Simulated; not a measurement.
## Run report: Be, single-point calculation

Be (P6₃/mmc, 2 atoms in the cell), computed with DFT PBE, scalar-relativistic, plane waves, PAW, no spin polarisation.

The structure derives from an entry of the Crystallography Open Database. It belongs to a series of runs on one base structure; here: strain -0.050 along x and y, +0.050 along z, atoms carried along. Figures and captions count atoms from 1; the log counts them from 0 in places.

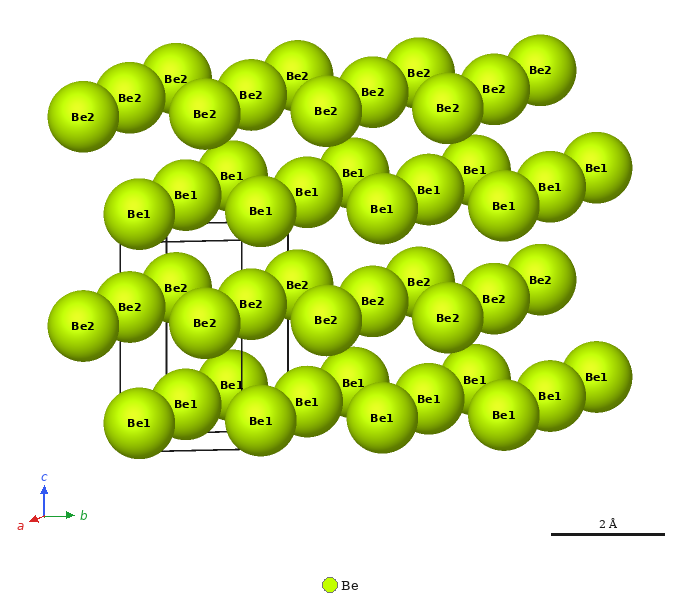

Fig. 1: The structure as given in the input (spheres-only view of the cell of the calculation, repeated 3 × 4 × 2, seen slightly off an axis; atoms are numbered from 1 in the order of the input). An atom can appear more than once, as a periodic image.

## Input
```yaml
crystal:
  lattice:
    - [2.1845268857, 0.0, 0.0]
    - [-1.0922634429, 1.8918557782, 0.0]
    - [0.0, 0.0, 3.780945]
  atoms:
    - { symbol: Be, position: [0.3333333333, 0.6666666667, 0.25] }
    - { symbol: Be, position: [0.6666666667, 0.3333333333, 0.75] }
basis:
  ecutwfc: 420
kpoints:
  mp_grid: { grid: [24, 24, 14] }
hamiltonian:
  xc: pbe
scf:
  occupations: { method: gaussian, width: 0.15 }
output:
  forces: true
  stress: true
  eigenvalues: true
  write_density: true
  write_potential: true
  elf: true
  volumetric_format: npy
```

Machine: 1 thread of Arm Neoverse V1, 24 GiB of memory available, shared host.

Launched with:
```bash
dft run input.yaml --threads 1 --pin off --max-ram 2560MiB --backend cpu --events-out ev --progress --plain --runs-dir out
```

## The program's output
```
Engine: dft, aarch64-unknown-linux-gnu
Pseudopotentials: kind: paw
Pseudopotential: Be, paw, valence charge 2, recommended cutoff 420 eV (normal), Be.paw
Functional definition: PBE
  parameter kappa = 0.804
  parameter beta = 0.06672455060314922
  exchange = pbe_x(kappa = kappa, mu = beta*pi^2/3)
  correlation = pbe_c(beta = beta)
Crystal: 2 atoms, lattice volume = 15.626 Å³
Basis set: ecut = 420 eV, 301 PW (Γ), exchange–correlation on 30×30×54 points (8 copies of the dense FFT grid, shifted against one another)
Bands: 6, of which v1, the nominal top of the filled ones, is band 2 counted from 1 (1 counted from 0)
Symmetry: 24 space group operations
Space group: P63/mmc (ITA 194), of the structure as read, at distance tolerance 2.5e-5 Å
k-points: 488 of 8064
Non-local potential: Be, projectors of the file, l = 0: 2, l = 1: 2, l = 2: 1
PAW form: soft (Blöchl's): semilocal exchange-correlation on the pseudo side does not see the compensation charge
PAW one-centre angular grid: Be, 110 points (default); XC on 64 Gauss nodes
Initial density: superposition of atomic densities (neutral atoms: chi_scale 0, normalization atom), corrected by the library's trained network
Initial wavefunctions: pseudopotential atomic-orbital guess
Functional: x = pbe(κ = 0.804, μ = 0.2195149727645171), c = pbe(β = 0.06672455060314922)
SCF iter   1: F=—  HF=-185.431023 eV  |F-HF|=—  |Δ(HF+E_count)|=         —  Δρ=1.63e-3  dr2=2.93e-4  ethr=1.77e-3  ⟨swp⟩=5.3  Hψ=24921  notcnv=0
preconditioner: auto → none  [metal: Δε(μ)=0.005 eV  Ē_g=13.141 eV  σ=0.150 eV  W_gap=0.02  n_scr=2 (ndim 8)  ℏωp=18.8 eV  f_vac=0.000  D(μ)=0.21/eV (n_scr^D=0)  sad-step TF]
SCF iter   2: F=—  HF=-185.431038 eV  |F-HF|=—  |Δ(HF+E_count)|=   1.50e-5  Δρ=1.01e-3  dr2=1.16e-4  ethr=7.31e-6  ⟨swp⟩=1.3  Hψ=6986  notcnv=0
SCF iter   3: F=—  HF=-185.431005 eV  |F-HF|=—  |Δ(HF+E_count)|=   3.37e-5  Δρ=2.71e-5  dr2=4.20e-8  ethr=2.89e-6  ⟨swp⟩=1.0  Hψ=2927  notcnv=0
SCF iter   4: F=—  HF=-185.430980 eV  |F-HF|=—  |Δ(HF+E_count)|=   2.48e-5  Δρ=6.23e-6  dr2=4.69e-9  ethr=1.05e-9  ⟨swp⟩=2.1  Hψ=3943  notcnv=0
iter 5 did not close the SCF: its close was put off for the readings that it lacked (scf_convergence_deferred on its scf_iter line)
SCF iter   5: F=-185.430980 eV  HF=-185.430980 eV  |F-HF|=3.18e-12  |Δ(HF+E_count)|=  8.67e-10  Δρ=3.58e-7  dr2=8.77e-12  ethr=1.17e-10  ⟨swp⟩=1.0  Hψ=2927  notcnv=0
SCF iter   6: F=-185.430980 eV  HF=-185.430980 eV  |F-HF|=2.84e-14  |Δ(HF+E_count)|=  4.80e-12  Δρ=3.76e-8  dr2=1.10e-13  ethr=1.00e-12  ⟨swp⟩=3.1  Hψ=9384  notcnv=0
SCF 1 converged in 6 iterations: F = -185.430980 eV  dr2 = 1.10e-13
  greatest PAW one-centre occupation: 0.365 electrons in one spin orbital (limit 2), on the Be atom at site 1 (counted from 0), in its partial waves of l = 0
```

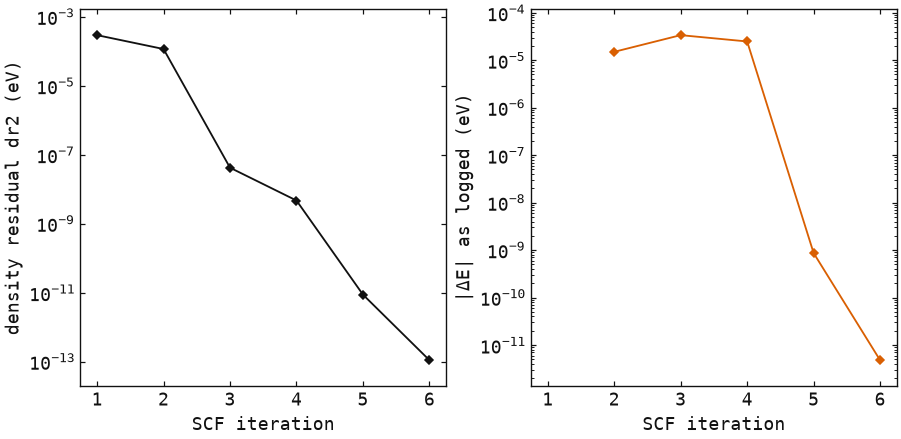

Fig. 2: Convergence of the self-consistent field: density residual dr2 and size of the energy change against the SCF iteration. The residual falls at every step.

```
SCF converged after 6 iterations
Free energy (F): -185.430980 eV
Harris-Foulkes:  -185.430980 eV  (|F-HF|=2.84e-14)
Internal energy: -185.428635 eV  (E = F + TS)
E sigma→0 (E₀):  -185.429807 eV
Entropy (-TS):   -0.002345 eV (-1.173 meV/atom)
Fermi energy:    8.253743 eV
--- Per-component energies (eV) ---
  E_band       = 12.649511
  E_kinetic    = 42.455912
  E_local      = 5.738469  (includes V_loc(G=0)·N_el)
  E_nonlocal   = 8.997291
  E_hartree    = 0.075033
  E_xc         = -39.716825
  E_vxc        = -41.809044  (∫ρ·V_xc dr)
  E_paw        = -119.183180  (= ΣΔE_a)
  E_vpaw       = -2.883183  (= ΣTr[D̂ρ^β])
  E_aug_tail   = -0.000001  (compensation charges beyond the density's cutoff)
  E_ewald      = -83.795334
  E_smearing   = -0.002345  (= −TS)
  E_closure    = -0.000000  (closes the sum)
  Σ components = -185.430980   (vs F -185.430980, Δ=0.00e0)
--- Forces (eV/Å), atoms counted from 1 ---
  atom   1  Be     0.00000000     0.00000000     0.00000000
  atom   2  Be     0.00000000    -0.00000000    -0.00000000
  max |Σ_I F_I| component: 1.48e-16 eV/Å
--- Stress (GPa, compression-positive) ---
       11.503843       0.000000      -0.000000
        0.000000      11.503843       0.000000
       -0.000000       0.000000     -15.352851
  P = ⅓ Tr σ = 2.5516 GPa (25.516 kbar)
--- Band table (eV; the first three rows and the last of 488) ---
  k-point 0: bands = ["-3.1770", "2.9484", "7.8214", "26.3308", "26.3308", "26.7360"]
  k-point 1: bands = ["-3.1377", "2.7077", "8.1528", "26.2728", "26.3625", "26.3625"]
  k-point 2: bands = ["-3.0197", "2.1258", "9.0066", "25.0856", "26.4567", "26.4567"]
  k-point 487: bands = ["7.5764", "7.5764", "8.7369", "8.7369", "15.2093", "15.2093"]
```

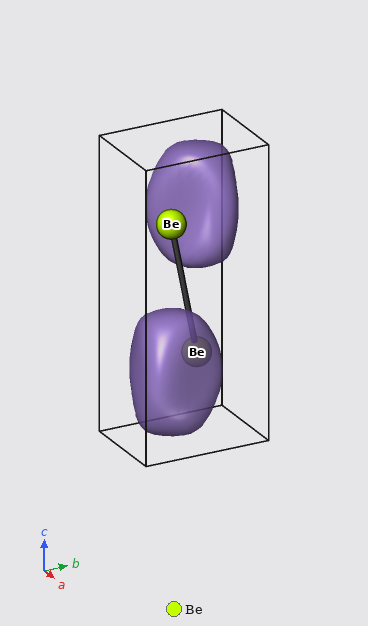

Fig. 3: Isosurface of the electron localisation function at 0.65 (purple), seen slightly off an axis. Core shells and regions of very low density are left out. Sticks mark near contacts. The outline is the cell set on symmetry axes. Along the contacts the grid gives the following. Be–Be (2.18 Å): the ELF peaks at about 0.65 between the atoms. Core electrons are frozen (PAW), so the fields are smoothed inside the atomic spheres.

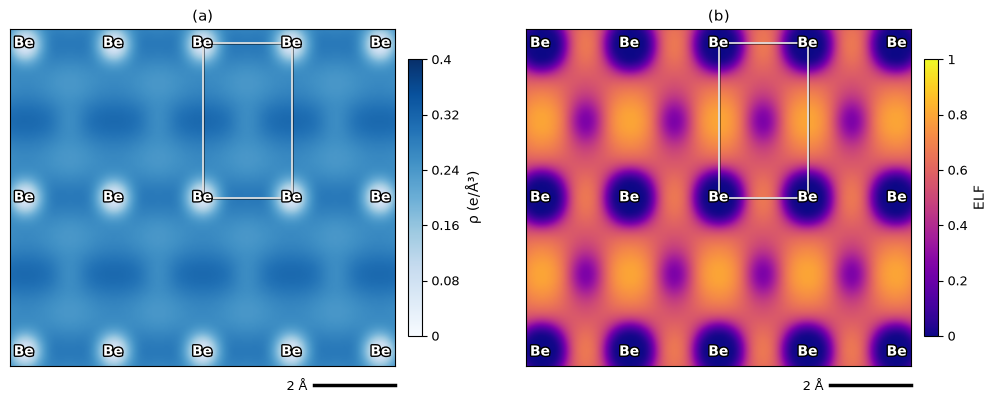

Fig. 4: (a) valence pseudo-density; (b) electron localisation function on the (100) plane of the conventional cell. Be–Be (2.18 Å): the density is about 0.29 e/Å³ at the midpoint; the ELF peaks at about 0.65 between the atoms. Away from the nuclei the density in this plane falls to 0.24 e/Å³ at its lowest.

## Key numbers

- outcome: converged
- space group (tolerance 0.01 Å): P6₃/mmc (194)
- electrons treated: 4
- free energy: −185.4310 eV
- Fermi energy: 8.254 eV
- gap on the k-point mesh: none (metallic)
- pressure: 2.55 GPa
- largest force (length of the vector): under 0.001 eV/Å
- wall time: 4.7 s
- peak memory: 0.32 GiB
